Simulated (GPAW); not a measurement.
# LiF (Griceite): dielectric function, part 2 of 2

Wanted: the dielectric function of LiF (Griceite), with cost.

GPAW 26.7.0; PBE and many-body steps on it, plane waves.

So far. Step 4 (ALDA response): The static value is 1.97. Step 5 (RPA response, local-field cutoff (12×12×12 mesh, 21 …): The static value is 1.93.

## (6) RPA response, fewer bands (12×12×12 mesh, 9 bands, screening to 50 eV, broadening 0.2 eV)

Level of this step: linear response, RPA, on PBE, plane waves, PAW (GPAW).

run.py reads:

```python
import json
import numpy as np
from gpaw.mpi import world
from gpaw.response.df import DielectricFunction

df = DielectricFunction('full.gpw',
    ecut=50,
    nbands=9,
    eta=0.2,
    frequencies={'type': 'nonlinear', 'domega0': 0.05, 'omega2': 10.0},
    intraband=False,
    txt='df.txt')
res = {'optical': {}, 'eels': []}
for d in 'x':
    y0, y = df.get_dielectric_function(direction=d, xc='RPA', filename=None)
    res['optical'][d] = [y0.real, y0.imag, y.real, y.imag]
res['w'] = df.get_frequencies()
for q_c in []:
    res['eels'].append(df.get_eels_spectrum(q_c=q_c, xc='RPA', filename=None))

if world.rank == 0:
    with open('result.json', 'w') as f:
        json.dump(res, f, default=lambda x: x.tolist())
```

Command:

```sh
$ mpirun -n 4 gpaw python run.py
```

Numbers of over 12 decimals in the logs are rounded to 6 here.

The program printed:

```text
Using integrator: PointIntegrator
NonLinearFrequencyDescriptor(from 0.000 to 51.140 eV, 329 points)
Nonperiodic BCs:  [False False False]
Using integrator: PointIntegrator
NonLinearFrequencyDescriptor(from 0.000 to 51.140 eV, 329 points)
Nonperiodic BCs:  [False False False]

Calculating chi0 body with:
    Ground state adapter containing:
    Number of spins: 1
    Number of kpoints: 1728
    Number of irreducible kpoints: 72
    Number of completely occupied states: 4
    Number of partially occupied states: 4
    Occupied states memory: 0.35595703125 M / cpu

[...]
Number of spins: 1
    Number of kpoints: 1728
    Number of irreducible kpoints: 72
    Number of completely occupied states: 4
    Number of partially occupied states: 4
    Occupied states memory: 0.35595703125 M / cpu

    Linear response parametrization:
    Number of frequency points: 329
    Planewave cutoff: 50.0
    Number of bands: 9
    Number of planewaves: 15
    Broadening (eta): 0.2
Integrating chi0 head and wings.

Symmetries of q_c:
    Direct symmetries (Uq -> q): 48
    Indirect symmetries (TUq -> q): 0
In total 48 allowed symmetries.

  [... matrices ...]
72 groups of equivalent kpoints. 95.833333% reduction.

Integral kind: spectral function wings
```

It took 3.6 s on 4 MPI ranks of Intel Xeon Platinum 8375C at 2.90GHz (Ice Lake), shared host; peak memory 0.52 GiB.

This step gave:

| Property | Result |
| --- | --- |
| ε at zero frequency | 1.870 |
| the same without local fields | 1.905 |

## (7) RPA response, scissors (12×12×12 mesh, 21 bands, screening to 50 eV, broadening 0.2 eV)

Changes to run.py since step 6:

```diff
@@ -7,3 +7,3 @@
     ecut=50,
-    nbands=9,
+    nbands=21,
     eta=0.2,
@@ -11,2 +11,3 @@
     intraband=False,
+    eshift=0.5,
     txt='df.txt')
```

Command:

```sh
$ mpirun -n 4 gpaw python run.py
```

The program printed:

```text
Using integrator: PointIntegrator
NonLinearFrequencyDescriptor(from 0.000 to 85.992 eV, 378 points)
Nonperiodic BCs:  [False False False]
Using integrator: PointIntegrator
NonLinearFrequencyDescriptor(from 0.000 to 85.992 eV, 378 points)
Nonperiodic BCs:  [False False False]

Calculating chi0 body with:
    Ground state adapter containing:
    Number of spins: 1
    Number of kpoints: 1728
    Number of irreducible kpoints: 72
    Number of completely occupied states: 4
    Number of partially occupied states: 4
    Occupied states memory: 0.35595703125 M / cpu

[...]
Number of spins: 1
    Number of kpoints: 1728
    Number of irreducible kpoints: 72
    Number of completely occupied states: 4
    Number of partially occupied states: 4
    Occupied states memory: 0.35595703125 M / cpu

    Linear response parametrization:
    Number of frequency points: 378
    Planewave cutoff: 50.0
    Number of bands: 21
    Number of planewaves: 15
    Broadening (eta): 0.2
Integrating chi0 head and wings.

Symmetries of q_c:
    Direct symmetries (Uq -> q): 48
    Indirect symmetries (TUq -> q): 0
In total 48 allowed symmetries.

  [... matrices ...]
72 groups of equivalent kpoints. 95.833333% reduction.

Integral kind: spectral function wings
```

Run time: 4 s. Hardware: 4 MPI ranks; peak memory 0.52 GiB.

This step gave:

```yaml
eps_at_zero_frequency: 1.907
the_same_without_local_fields: 1.985
```

The static value is 1.91.

The ε₂ has structure finer than the step of the table below, so its rows give means over 2.5 eV, whole bins alone (the curve runs from 0 to 39.8 eV). Peaks (eV: height): xx, no local fields 11.80: 2.37, 17.60: 2.13, 20.20: 3.12; xx, local fields 11.80: 2.32, 17.80: 1.67, 22.20: 2.62.

RPA, broadening 0.2 eV. ε₂ against photon energy; means over each step:

```
photon energy (eV)  xx, no local fields  xx, local fields
               2.5              0.00442           0.00413
               5.0               0.0115            0.0108
               7.5               0.0330            0.0317
              10.0                0.588             0.589
              12.5                 1.85              1.79
              15.0                0.869             0.775
              17.5                 1.34              1.08
              20.0                 2.28              1.53
              22.5                 1.27              1.62
              25.0                0.339             0.340
              27.5                0.330             0.304
              30.0                0.303             0.276
              32.5                0.287             0.258
              35.0                0.248             0.216
              37.5                0.406             0.269
```

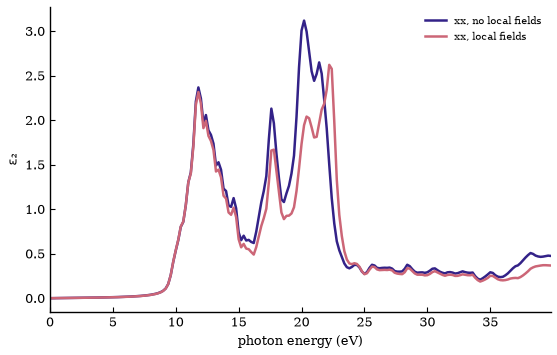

ε₂ against photon energy.

## (8) RPA response, unknown integration mode (12×12×12 mesh, 21 bands, screening to 30 eV, broadening 0.2 eV)

Changes to run.py since step 7:

```diff
@@ -6,3 +6,3 @@
 df = DielectricFunction('full.gpw',
-    ecut=50,
+    ecut=30,
     nbands=21,
@@ -11,3 +11,3 @@
     intraband=False,
-    eshift=0.5,
+    integrationmode='gaussian',
     txt='df.txt')
```

Command:

```sh
$ mpirun -n 4 gpaw python run.py
```

The program printed:

```text

--- the script ended with ---
ValueError: Integration mode "gaussian" not implemented.
```

Wall time 13 s (4 MPI ranks); peak memory 0.56 GiB.

The run stopped with an error after 13 s.

The program's words: ValueError: Integration mode "gaussian" not implemented.

The fault put into this input: unknown integration mode.

## (9) The runs together

Times are wall times on 4 MPI ranks of Intel Xeon Platinum 8375C at 2.90GHz (Ice Lake), shared host, good to a factor of about two.

```
                                                                                               run  ε(0)  without local fields   time
                                                                                      RPA response  1.93                  2.02  8.9 s
                                                                                     ALDA response  1.97                  2.02  4.8 s
RPA response, local-field cutoff (12×12×12 mesh, 21 bands, screening to 100 eV, broadening 0.2 eV)  1.93                  2.02  4.7 s
         RPA response, fewer bands (12×12×12 mesh, 9 bands, screening to 50 eV, broadening 0.2 eV)  1.87                  1.90  3.6 s
           RPA response, scissors (12×12×12 mesh, 21 bands, screening to 50 eV, broadening 0.2 eV)  1.91                  1.99    4 s
```

## (10) What came out

| Quantity | Value |
| --- | --- |
| RPA response | ε(0) 1.93 |
| ALDA response | ε(0) 1.97 |
| RPA response, local-field cutoff (12×12×12 mesh, 21 bands, screening to 100 eV, broadening 0.2 eV) | ε(0) 1.93 |
| RPA response, fewer bands (12×12×12 mesh, 9 bands, screening to 50 eV, broadening 0.2 eV) | ε(0) 1.87 |
| RPA response, scissors (12×12×12 mesh, 21 bands, screening to 50 eV, broadening 0.2 eV) | ε(0) 1.91 |

What this shows: In the optical limit the electronic ε(0) is 1.93, against 2.02 without local fields. ALDA response: ε(0) = 1.97. RPA response, local-field cutoff (12×12×12 mesh, 21 bands, screening to 100 eV, broadening 0.2 eV): ε(0) = 1.93. RPA response, fewer bands (12×12×12 mesh, 9 bands, screening to 50 eV, broadening 0.2 eV): ε(0) = 1.87. RPA response, scissors (12×12×12 mesh, 21 bands, screening to 50 eV, broadening 0.2 eV): ε(0) = 1.91. ε(0) converges slowly with a Γ-centred mesh, and this one is not shown settled. Unless a shift is named, the levels are those of the density functional, and only a kernel with a long-range part can bind an exciton.

[Paths, hosts, dates, memory and timing lines, banners, echoed tables and standing remarks are left out of the program output.]

[Logs are printed without paths, hosts, clocks, repeated set-up lines and the standing remarks that a program may print on its own settings, such as how far it seeks lower states.]

[Runs of the session that timed out or met a known fault of the program may be left out.]

[Hosts, paths, dates, database ids (printed as entryN), source tags and the programs' standing remarks are cut or masked in the printed files.]
